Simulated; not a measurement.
Geometry relaxation, with input and output: Mg8NO7 (part 1 of 2)

System: Mg8NO7 (defect cell, 16 atoms in the cell).
Method: DFT PBE, scalar-relativistic, plane waves, PAW, spin-polarised.

The structure derives from a Materials Project entry. It belongs to a series of runs on one base structure; here: N on a O site (b), charge +0, atoms relaxed at the host's cell. Figures and captions count atoms from 1; the log counts them from 0 in places.

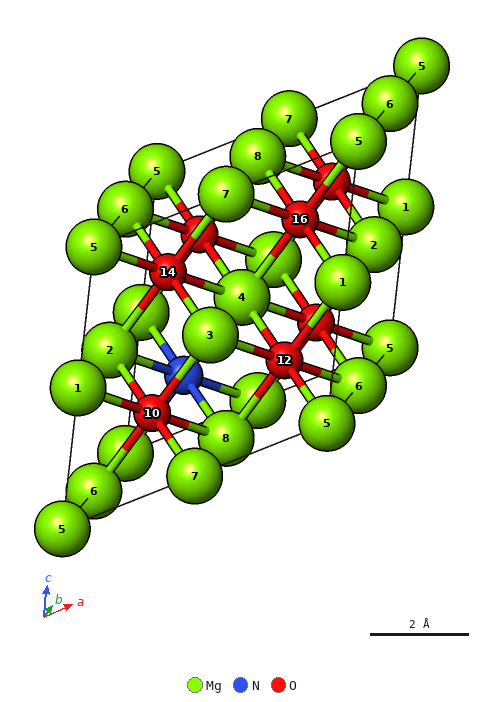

**Figure 1.** The structure as given in the input (ball-and-stick view of the cell of the calculation, seen slightly off an axis; atoms are numbered from 1 in the order of the input). Near neighbours in the crystal (not all of them lie inside the picture): Mg has 1 N at 2.13 Å and 5 O at 2.13 Å; Mg has 6 O at 2.13 Å; N has 6 Mg at 2.13 Å; O has 6 Mg at 2.13 Å.

**Key numbers**

| quantity | value |
| --- | --- |
| outcome | converged |
| electrons treated | 127 |
| free energy | −19766.3170 eV |
| Fermi energy | 8.623 eV |
| gap on the k-point mesh | none (metallic) |
| net moment of the cell | 1.00 μB |
| integrated absolute moment | 1.06 μB |
| final volume | 153.92 Å³ |
| largest force (length of the vector) at the end | under 0.001 eV/Å |
| hardware | 4 threads of Intel Xeon @ 2.70GHz, 189 GiB of memory available, shared host |
| wall time | 14 s (CPU time 50 s) |
| peak memory | 0.73 GiB |

**The input**
```yaml
crystal:
  lattice:
    - [0.0, 4.2535896556, -4.2535896556]
    - [4.2535896556, 4.2535896556, 0.0]
    - [4.2535896556, 0.0, -4.2535896556]
  atoms:
    - { symbol: Mg, position: [0.0, 0.0, 0.5], spin: 0.143 }
    - { symbol: Mg, position: [0.0, 0.5, 0.5], spin: 0.143 }
    - { symbol: Mg, position: [0.5, 0.0, 0.5] }
    - { symbol: Mg, position: [0.5, 0.5, 0.5], spin: 0.143 }
    - { symbol: Mg, position: [0.0, 0.0, 1.0], spin: 0.143 }
    - { symbol: Mg, position: [0.0, 0.5, 1.0] }
    - { symbol: Mg, position: [0.5, 0.0, 1.0], spin: 0.143 }
    - { symbol: Mg, position: [0.5, 0.5, 1.0], spin: 0.143 }
    - { symbol: "N", position: [0.25, 0.75, 0.25], spin: 0.143 }
    - { symbol: O, position: [0.25, 0.25, 0.25] }
    - { symbol: O, position: [0.75, 0.75, 0.25] }
    - { symbol: O, position: [0.75, 0.25, 0.25] }
    - { symbol: O, position: [0.25, 0.75, 0.75] }
    - { symbol: O, position: [0.25, 0.25, 0.75] }
    - { symbol: O, position: [0.75, 0.75, 0.75] }
    - { symbol: O, position: [0.75, 0.25, 0.75] }
  host:
    lattice:
      - [0.0, 2.1267948278, 2.1267948278]
      - [2.1267948278, 0.0, 2.1267948278]
      - [2.1267948278, 2.1267948278, 0.0]
    atoms:
      - { symbol: Mg, position: [0.0, 0.0, 0.0] }
      - { symbol: O, position: [0.5, 0.5, 0.5] }
basis:
  ecutwfc: 420
  xc_grid: 2
kpoints:
  mp_grid: { grid: [4, 4, 4], shift: [0.0, 0.0, 0.0] }
hamiltonian:
  xc: pbe
scf:
  occupations: { method: gaussian, width: 0.01 }
output:
  forces: true
  stress: false
  eigenvalues: true
  populations: true
  charged_corrections:
    defect_position: [0.25, 0.75, 0.25]
    epsilon: [[11.1915, 0.0, 0.0], [0.0, 11.1915, 0.0], [0.0, 0.0, 11.1915]]
  write_density: true
  write_potential: true
  elf: true
  volumetric_format: npy
magnetization:
  spin_polarized: true
relax:
  adjacent_minimum: "off"
  f_tol: 0.025
  max_steps: 45
```

Launch command:
```bash
dft run input.yaml --threads 4 --pin off --max-ram 10240MiB --backend cpu --events-out ev --progress --plain --runs-dir out
```

**The program's output**
```
Engine: dft, x86_64-unknown-linux-gnu
Pseudopotentials: kind: paw
Pseudopotential: Mg, paw, valence charge 10, recommended cutoff 420 eV (normal), Mg.paw
Pseudopotential: N, paw, valence charge 5, recommended cutoff 420 eV (normal), N.paw
Pseudopotential: O, paw, valence charge 6, recommended cutoff 420 eV (normal), O.paw
Functional definition: PBE
  parameter kappa = 0.804
  parameter beta = 0.06672455060314922
  exchange = pbe_x(kappa = kappa, mu = beta*pi^2/3)
  correlation = pbe_c(beta = beta)
Crystal: 16 atoms, lattice volume = 153.921 Å³
Basis set: ecut = 420 eV, 2975 PW (Γ), exchange–correlation on 90×90×90 points (8 copies of the dense FFT grid, shifted against one another)
Bands: 81, of which v1, the nominal top of the filled ones, is band 64 counted from 1 (63 counted from 0)
Symmetry: 48 space group operations
Space group: Fm-3m (ITA 225), of the structure as read, at distance tolerance 5.4e-5 Å
Magnetic group: BNS 225.116 (UNI 1618), of the structure as read, at distance tolerance 5.4e-5 Å
k-points: 8 of 64
Non-local potential: Mg, projectors of the file, l = 0: 3, l = 1: 2, l = 2: 1
Non-local potential: N, projectors of the file, l = 0: 2, l = 1: 2, l = 2: 1
Non-local potential: O, projectors of the file, l = 0: 2, l = 1: 2, l = 2: 1
PAW form: soft (Blöchl's): semilocal exchange-correlation on the pseudo side does not see the compensation charge
PAW one-centre angular grid: Mg, 110 points (default); XC on 64 Gauss nodes
PAW one-centre angular grid: N, 110 points (default); XC on 64 Gauss nodes
PAW one-centre angular grid: O, 110 points (default); XC on 64 Gauss nodes
Initial density: superposition of atomic densities (chi_scale 0.1, normalization cell, long waves kept (reshape's long-wave potential 0.04 eV rms))
Starting moments: Σ|m| = 1.001 μB on 7 of 16 sites
Initial wavefunctions: pseudopotential atomic-orbital guess
Functional: x = pbe(κ = 0.804, μ = 0.2195149727645171), c = pbe(β = 0.06672455060314922)
SCF iter   1: F=—  HF=-19768.216883 eV  |F-HF|=—  |Δ(HF+E_count)|=         —  Δρ=5.59e-2 (↑3.94e-2 ↓5.59e-2)  dr2=1.46e1  dr2_m=2.72e-1  M=0.030 μB ∫|m|=0.055 μB  β_m=0.30  ethr=3.10e-3  ⟨swp⟩=6.0  Hψ=5478  notcnv=0  defer=6
preconditioner: auto → Resta (q_TF=auto, 2.642 Å⁻¹)  ε∞=3.4  [insulator: Δε(μ)=0.043 eV  Ē_g=15.279 eV  σ=0.010 eV  W_gap=0.84  n_scr=58 (ndim 8)  ℏωp=23.8 eV  f_vac=0.000  D(μ)=6.75/eV (n_scr^D=58)  ε∞_Penn≈3.4]
spin=Collinear: Resta preconditioning applied to the charge; magnetization (m = ρ↑ − ρ↓) channel mixes plain (no charge-response kernel on spin).
SCF iter   2: F=—  HF=-19766.161492 eV  |F-HF|=—  |Δ(HF+E_count)|=    2.06e0  Δρ=3.19e-2 (↑1.98e-2 ↓3.19e-2)  dr2=2.27e0  dr2_m=1.45e-1  M=0.406 μB ∫|m|=0.414 μB  β_m=0.30  ethr=3.10e-3  ⟨swp⟩=2.5  Hψ=1991  notcnv=0  defer=195
preconditioner: auto → Kerker (q_TF=auto, 2.642 Å⁻¹)  [metal: Δε(μ)=0.000 eV  Ē_g=15.375 eV  σ=0.010 eV  W_gap=0.00  n_scr=58 (ndim 8)  ℏωp=23.8 eV  f_vac=0.000  D(μ)=10.58/eV (n_scr^D=112)]
spin=Collinear: Kerker preconditioning applied to the charge; magnetization (m = ρ↑ − ρ↓) channel mixes plain (no charge-response kernel on spin).
SCF iter   3: F=—  HF=-19766.100938 eV  |F-HF|=—  |Δ(HF+E_count)|=   6.06e-2  Δρ=2.26e-2 (↑1.44e-2 ↓2.26e-2)  dr2=1.17e0  dr2_m=8.73e-2  M=0.526 μB ∫|m|=0.531 μB  β_m=0.30  ethr=1.78e-3  ⟨swp⟩=2.0  Hψ=1228  notcnv=0  defer=195
SCF iter   4: F=—  HF=-19766.216836 eV  |F-HF|=—  |Δ(HF+E_count)|=   1.16e-1  Δρ=8.50e-3 (↑8.50e-3 ↓7.17e-3)  dr2=6.71e-2  dr2_m=5.68e-2  M=0.595 μB ∫|m|=0.601 μB  β_m=0.30  ethr=9.22e-4  ⟨swp⟩=2.2  Hψ=2104  notcnv=0  defer=195
SCF iter   5: F=—  HF=-19766.233248 eV  |F-HF|=—  |Δ(HF+E_count)|=   1.64e-2  Δρ=8.74e-3 (↑8.74e-3 ↓7.59e-3)  dr2=1.37e-2  dr2_m=8.81e-2  M=0.906 μB ∫|m|=0.911 μB  β_m=0.30  ethr=5.28e-5  ⟨swp⟩=2.2  Hψ=2503  notcnv=0  defer=186
SCF iter   6: F=—  HF=-19766.262732 eV  |F-HF|=—  |Δ(HF+E_count)|=   2.95e-2  Δρ=7.43e-3 (↑7.43e-3 ↓6.79e-3)  dr2=4.81e-3  dr2_m=6.94e-2  M=1.000 μB ∫|m|=1.009 μB  β_m=0.30  ethr=1.08e-5  ⟨swp⟩=2.6  Hψ=2298  notcnv=0  defer=186
SCF iter   7: F=—  HF=-19766.285363 eV  |F-HF|=—  |Δ(HF+E_count)|=   2.26e-2  Δρ=5.28e-3 (↑5.25e-3 ↓5.28e-3)  dr2=4.48e-4  dr2_m=3.89e-2  M=1.000 μB ∫|m|=1.017 μB  β_m=0.30  ethr=3.78e-6  ⟨swp⟩=2.4  Hψ=1735  notcnv=0  defer=186
SCF iter   8: F=—  HF=-19766.295431 eV  |F-HF|=—  |Δ(HF+E_count)|=   1.01e-2  Δρ=3.99e-3 (↑3.90e-3 ↓3.99e-3)  dr2=1.94e-4  dr2_m=2.19e-2  M=1.000 μB ∫|m|=1.025 μB  β_m=0.30  ethr=3.53e-7  ⟨swp⟩=2.5  Hψ=2266  notcnv=0  defer=183
SCF iter   9: F=—  HF=-19766.301117 eV  |F-HF|=—  |Δ(HF+E_count)|=   5.69e-3  Δρ=2.98e-3 (↑2.95e-3 ↓2.98e-3)  dr2=4.04e-5  dr2_m=1.24e-2  M=1.000 μB ∫|m|=1.032 μB  β_m=0.30  ethr=1.53e-7  ⟨swp⟩=2.5  Hψ=2288  notcnv=0  defer=186
SCF iter  10: F=—  HF=-19766.304293 eV  |F-HF|=—  |Δ(HF+E_count)|=   3.18e-3  Δρ=2.26e-3 (↑2.24e-3 ↓2.26e-3)  dr2=3.42e-5  dr2_m=7.12e-3  M=1.000 μB ∫|m|=1.038 μB  β_m=0.30  ethr=3.18e-8  ⟨swp⟩=3.0  Hψ=2344  notcnv=0  defer=186
Mixer restart at iter 10: flushing history
spin-set hold released at iteration 10 (site moments contracting): the magnetisation degrees of freedom join the quasi-Newton model from the next iteration; the mixer history was flushed
SCF iter  11: F=—  HF=-19766.306107 eV  |F-HF|=—  |Δ(HF+E_count)|=   1.81e-3  Δρ=1.72e-3 (↑1.69e-3 ↓1.72e-3)  dr2=5.13e-5  dr2_m=4.11e-3  M=1.000 μB ∫|m|=1.042 μB  β_m=0.65  ethr=2.69e-8  ⟨swp⟩=2.9  Hψ=1782  notcnv=0  defer=186
SCF iter  12: F=—  HF=-19766.308604 eV  |F-HF|=—  |Δ(HF+E_count)|=   2.50e-3  Δρ=1.43e-4 (↑1.43e-4 ↓7.63e-5)  dr2=4.16e-5  dr2_m=1.41e-5  M=1.000 μB ∫|m|=1.059 μB  β_m=0.82  ethr=2.69e-8  ⟨swp⟩=3.2  Hψ=2490  notcnv=0  defer=186
SCF iter  13: F=—  HF=-19766.308615 eV  |F-HF|=—  |Δ(HF+E_count)|=   1.12e-5  Δρ=4.15e-5 (↑4.15e-5 ↓2.75e-5)  dr2=1.78e-5  dr2_m=7.30e-7  M=1.000 μB ∫|m|=1.060 μB  β_m=0.91  ethr=2.69e-8  ⟨swp⟩=2.0  Hψ=1625  notcnv=0  defer=186
SCF iter  14: F=-19766.308609 eV  HF=-19766.308612 eV  |F-HF|=3.08e-6  |Δ(HF+E_count)|=   3.14e-6  Δρ=2.95e-5 (↑1.97e-5 ↓2.95e-5)  dr2=4.51e-6  dr2_m=9.62e-8  M=1.000 μB ∫|m|=1.060 μB  ethr=1.23e-8  ⟨swp⟩=15.8  Hψ=10897  notcnv=0
SCF 1 converged in 14 iterations: F = -19766.308609 eV  dr2 = 4.51e-6
  Residual-converged pass: ⟨swp⟩=1.1  Hψ=1362  notcnv=0  max |occ|·‖R‖ = 6.9e-9 eV (tolerance 1.0e-8 eV)  dr2=4.51e-6  dr2_m=9.62e-8  dr2_onsite=2.16e-7  max |Δocc| = 1.1e-32
  greatest PAW one-centre occupation: 1.000 electrons in one spin orbital (limit 2), on the Mg atom at site 6 (counted from 0), in its partial waves of l = 0
relax step   1: F+E_penalty+E_count = -19766.30860899 eV  Δ(F+E_penalty+E_count) = +0.000e0 eV  max|allowed force component| = 2.593e-1 eV/Å  Δτ_max = 0.0000 Å  (14 SCF iters, dr2 threshold 1.56e-5 eV, accepted)
Initial density: handed on by an earlier stage of this run
Starting moments: Σ|m| = 1.001 μB on 7 of 16 sites; this step starts from the density that it was given
Initial wavefunctions: those handed on with the density
iter 1 solved again at ethr=1.65e-6 eV; its pass at ethr=3.10e-3 eV (dr2=2.10e-3 eV) is discarded
SCF iter   1: F=—  HF=-19766.316517 eV  |F-HF|=—  |Δ(HF+E_count)|=         —  Δρ=9.84e-4 (↑4.59e-4 ↓9.84e-4)  dr2=2.12e-3  dr2_m=1.84e-4  M=1.000 μB ∫|m|=1.062 μB  β_m=0.30  ethr=1.65e-6  ⟨swp⟩=2.0  Hψ=3570  notcnv=0  defer=193
preconditioner: auto → Resta (q_TF=auto, 2.642 Å⁻¹)  ε∞=3.4  [insulator: Δε(μ)=0.110 eV  Ē_g=15.468 eV  σ=0.010 eV  W_gap=0.54  n_scr=58 (ndim 8)  ℏωp=23.8 eV  f_vac=0.000  D(μ)=21.04/eV (n_scr^D=330)  ε∞_Penn≈3.4]
spin=Collinear: Resta preconditioning applied to the charge; magnetization (m = ρ↑ − ρ↓) channel mixes plain (no charge-response kernel on spin).
SCF iter   2: F=—  HF=-19766.316320 eV  |F-HF|=—  |Δ(HF+E_count)|=   1.96e-4  Δρ=6.17e-4 (↑2.92e-4 ↓6.17e-4)  dr2=5.95e-4  dr2_m=8.25e-5  M=1.000 μB ∫|m|=1.061 μB  β_m=0.46  ethr=1.65e-6  ⟨swp⟩=2.0  Hψ=1466  notcnv=0  defer=193
SCF iter   3: F=—  HF=-19766.316339 eV  |F-HF|=—  |Δ(HF+E_count)|=   1.86e-5  Δρ=2.09e-4 (↑1.13e-4 ↓2.09e-4)  dr2=7.05e-5  dr2_m=9.18e-6  M=1.000 μB ∫|m|=1.061 μB  β_m=0.58  ethr=4.69e-7  ⟨swp⟩=2.3  Hψ=1861  notcnv=0  defer=193
iter 4 did not close the SCF: its close was put off for a magnetic moment that had not settled (scf_convergence_deferred on its scf_iter line)
SCF iter   4: F=-19766.316354 eV  HF=-19766.316354 eV  |F-HF|=4.32e-7  |Δ(HF+E_count)|=   1.50e-5  Δρ=2.55e-5 (↑2.38e-5 ↓2.55e-5)  dr2=1.97e-6  dr2_m=3.92e-8  M=1.000 μB ∫|m|=1.060 μB  β_m=0.60  ethr=3.31e-9  ⟨swp⟩=11.7  Hψ=9659  notcnv=0
SCF iter   5: F=-19766.316355 eV  HF=-19766.316355 eV  |F-HF|=2.01e-7  |Δ(HF+E_count)|=   7.61e-7  Δρ=1.30e-5 (↑9.87e-6 ↓1.30e-5)  dr2=3.21e-7  dr2_m=1.93e-8  M=1.000 μB ∫|m|=1.060 μB  ethr=1.55e-9  ⟨swp⟩=6.9  Hψ=7967  notcnv=0
SCF 2 converged in 5 iterations: F = -19766.316355 eV  dr2 = 3.21e-7
relax step   2: F+E_penalty+E_count = -19766.31635489 eV  Δ(F+E_penalty+E_count) = -7.746e-3 eV  max|allowed force component| = 6.975e-2 eV/Å  Δτ_max = 0.0078 Å  (5 SCF iters, dr2 threshold 4.20e-6 eV, accepted)
SCF iter   1: F=—  HF=-19766.316871 eV  |F-HF|=—  |Δ(HF+E_count)|=         —  Δρ=3.55e-4 (↑1.70e-4 ↓3.55e-4)  dr2=2.73e-4  dr2_m=2.39e-5  M=1.000 μB ∫|m|=1.061 μB  β_m=0.30  ethr=2.26e-6  ⟨swp⟩=3.0  Hψ=2242  notcnv=0  defer=193
spin=Collinear: Resta preconditioning applied to the charge; magnetization (m = ρ↑ − ρ↓) channel mixes plain (no charge-response kernel on spin).
SCF iter   2: F=—  HF=-19766.316855 eV  |F-HF|=—  |Δ(HF+E_count)|=   1.58e-5  Δρ=2.24e-4 (↑1.09e-4 ↓2.24e-4)  dr2=7.73e-5  dr2_m=1.07e-5  M=1.000 μB ∫|m|=1.061 μB  β_m=0.46  ethr=2.15e-7  ⟨swp⟩=1.8  Hψ=1527  notcnv=0  defer=193
SCF iter   3: F=—  HF=-19766.316959 eV  |F-HF|=—  |Δ(HF+E_count)|=   1.03e-4  Δρ=7.67e-5 (↑4.33e-5 ↓7.67e-5)  dr2=9.49e-6  dr2_m=1.20e-6  M=1.000 μB ∫|m|=1.060 μB  β_m=0.59  ethr=6.09e-8  ⟨swp⟩=2.4  Hψ=1761  notcnv=0  defer=193
SCF iter   4: F=—  HF=-19766.316962 eV  |F-HF|=—  |Δ(HF+E_count)|=   2.91e-6  Δρ=9.29e-6 (↑9.16e-6 ↓9.29e-6)  dr2=2.97e-7  dr2_m=4.05e-9  M=1.000 μB ∫|m|=1.060 μB  β_m=0.60  ethr=7.48e-9  ⟨swp⟩=2.0  Hψ=1836  notcnv=0  defer=193
iter 5 did not close the SCF: its close was put off for a magnetic moment that had not settled (scf_convergence_deferred on its scf_iter line)
SCF iter   5: F=-19766.316962 eV  HF=-19766.316962 eV  |F-HF|=2.77e-8  |Δ(HF+E_count)|=   1.27e-7  Δρ=4.84e-6 (↑3.64e-6 ↓4.84e-6)  dr2=5.84e-8  dr2_m=2.24e-9  M=1.000 μB ∫|m|=1.060 μB  β_m=0.76  ethr=7.87e-11  ⟨swp⟩=11.6  Hψ=7724  notcnv=0
SCF iter   6: F=-19766.316962 eV  HF=-19766.316962 eV  |F-HF|=4.69e-9  |Δ(HF+E_count)|=   4.18e-8  Δρ=1.56e-6 (↑1.56e-6 ↓1.51e-6)  dr2=1.21e-8  dr2_m=4.45e-11  M=1.000 μB ∫|m|=1.060 μB  ethr=4.60e-11  ⟨swp⟩=5.3  Hψ=6472  notcnv=0
SCF 3 converged in 6 iterations: F = -19766.316962 eV  dr2 = 1.21e-8
  greatest PAW one-centre occupation: 1.000 electrons in one spin orbital (limit 2), on the Mg atom at site 7 (counted from 0), in its partial waves of l = 0
relax step   3: F+E_penalty+E_count = -19766.31696188 eV  Δ(F+E_penalty+E_count) = -6.070e-4 eV  max|allowed force component| = 1.263e-4 eV/Å  Δτ_max = 0.0029 Å  (6 SCF iters, accepted)
```

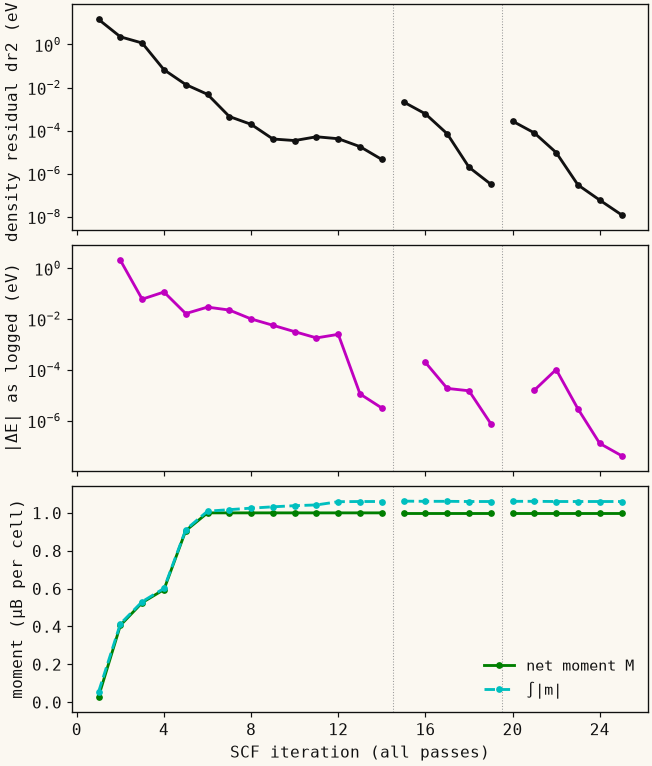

**Figure 2.** Convergence of the self-consistent field: density residual dr2, size of the energy change and magnetic moment against the SCF iteration. The dotted lines part the SCF passes of the relaxation: geometry steps, rejected trials and re-solves on a re-selected basis. The passes take 14, 5 and 6 iterations. The net moment goes from 0.0 to 1.0 μB per cell.

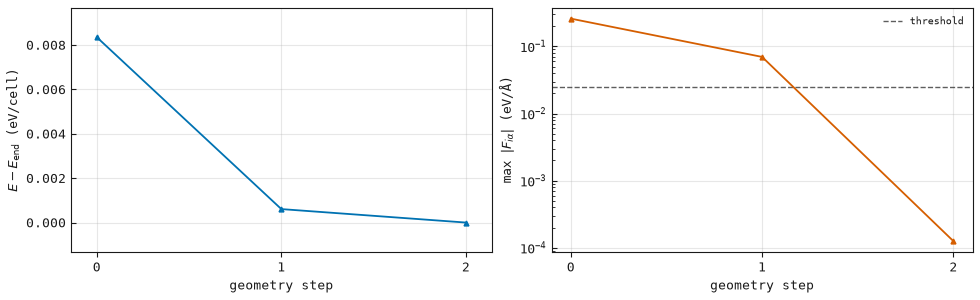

**Figure 3.** Progress of the relaxation, step by step (the first geometry is step 0 here and step 1 in the log). The largest moves, 0.011 Å, are those of Mg1, Mg2, Mg4, Mg5, Mg7 and Mg8. O and N stay in place. The cell doesn't change. Among the contacts that change: Mg1–N9 2.127 → 2.138 Å, Mg1–O16 2.127 → 2.116 Å. The energy falls by 8.4 meV per cell of the calculation in 2 geometry steps. The largest force component goes from 0.26 to 0.00013 eV/Å. (Atoms are counted from 1 in the order of the input.)

```
SCF converged after 6 iterations
Magnetization: 1.0000 μB (64.0000 up, 63.0000 down)
Absolute magnetization: 1.0595 μB (∫|ρ↑−ρ↓|, with the PAW one-centre terms)
Spin contamination: 0.0032 ħ² per cell (⟨S²⟩ above its minimum at these occupations)
Per-site moments (μB) at R_I (Å): [(0.0019507623028325312, 0.8728762689760715), (0.00195076230283276, 0.8728762689760713), (-0.0005060584691296897, 0.8773028664675), (0.001950762302832798, 0.8728762689760716), (0.0019507623028325604, 0.8728762689760713), (-0.0005060584691294514, 0.8773028664674998), (0.0019507623028325297, 0.8728762689760715), (0.0019507623028328289, 0.8728762689760716), (0.5771303447202557, 0.8817294639589284), (0.04594397282295977, 0.8773028664675), (0.04594397282295963, 0.8773028664675), (0.04594397282295971, 0.8773028664675), (0.04594397282295963, 0.8773028664675), (0.04594397282295979, 0.8773028664675), (0.045943972822959527, 0.8773028664674998), (-0.0004108611014689873, 0.8728762689760713)]
Free energy (F): -19766.316962 eV
Harris-Foulkes:  -19766.316962 eV  (|F-HF|=4.69e-9)
Internal energy: -19766.315910 eV  (E = F + TS)
E sigma→0 (E₀):  -19766.316436 eV
Entropy (-TS):   -0.001052 eV (-0.066 meV/atom)
Fermi energy:    8.623320 eV
--- Per-component energies (eV) ---
  E_band       = -2377.708750
  E_kinetic    = 1994.165231
  E_local      = -12869.309555  (includes V_loc(G=0)·N_el)
  E_nonlocal   = 1140.664737
  E_hartree    = 4449.098475
  E_xc         = -825.651515
  E_vxc        = -1057.625851  (∫ρ·V_xc dr)
  E_paw        = -3569.146020  (= ΣΔE_a)
  E_vpaw       = -483.815167  (= ΣTr[D̂ρ^β])
  E_aug_tail   = 0.017384  (compensation charges beyond the density's cutoff)
  E_ewald      = -10086.154646
  E_smearing   = -0.001052  (= −TS)
  E_closure    = -0.000000  (closes the sum)
  Σ components = -19766.316962   (vs F -19766.316962, Δ=0.00e0)
```
